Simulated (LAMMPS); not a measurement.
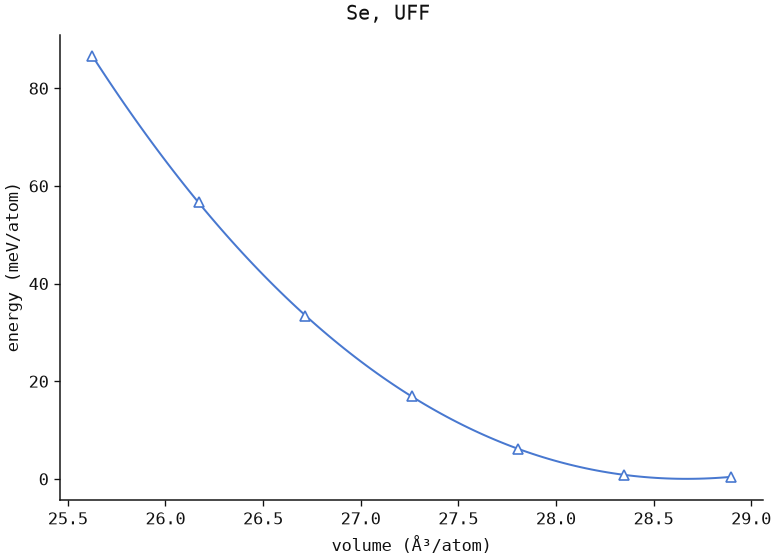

The plot gives the computed energy against volume for Se, space group P3_121 (No. 152).

Structure:
```
Se
1.0
     4.36620    0.00000    0.00000
    -2.18310    3.78124    0.00000
     0.00000    0.00000    4.95360
Se
3
Direct
  0.77460 0.77460 0.00000
  0.00000 0.22540 0.66667
  0.22540 0.00000 0.33333
```

Method: interatomic potential or force field; energies at scaled volumes of the given cell, shape and fractions fixed unless a setting frees them, counted from the fit's minimum, third-order Birch-Murnaghan fit (LAMMPS 22 Jul 2025 update 4).

method UFF; potentials UFF.

From this curve and the settings, what does the calculation give for the pressure at the same points?

The pressure falls from 9.85 GPa at volume 25.63 Å³/atom to −0.64 GPa at 28.90 Å³/atom, and changes sign near 28.66 Å³/atom.

```tsv
volume (Å³/atom)	pressure (GPa)
25.63	9.85
26.17	7.77
26.72	5.84
27.26	4.06
27.81	2.39
28.35	0.83
28.90	-0.64
```

Limits of the calculation: UFF without charges types by coordination; cell outside the fitted systems; the method fails on this cell; shape and atomic fractions are frozen while scaling, which makes layered, chain and framework solids too stiff.

The LAMMPS run behind this took 0.11 s of wall time on one thread of Arm Neoverse V1. Command: `lmp -in in.lammps -log none -nocite`. The host was shared with other jobs.
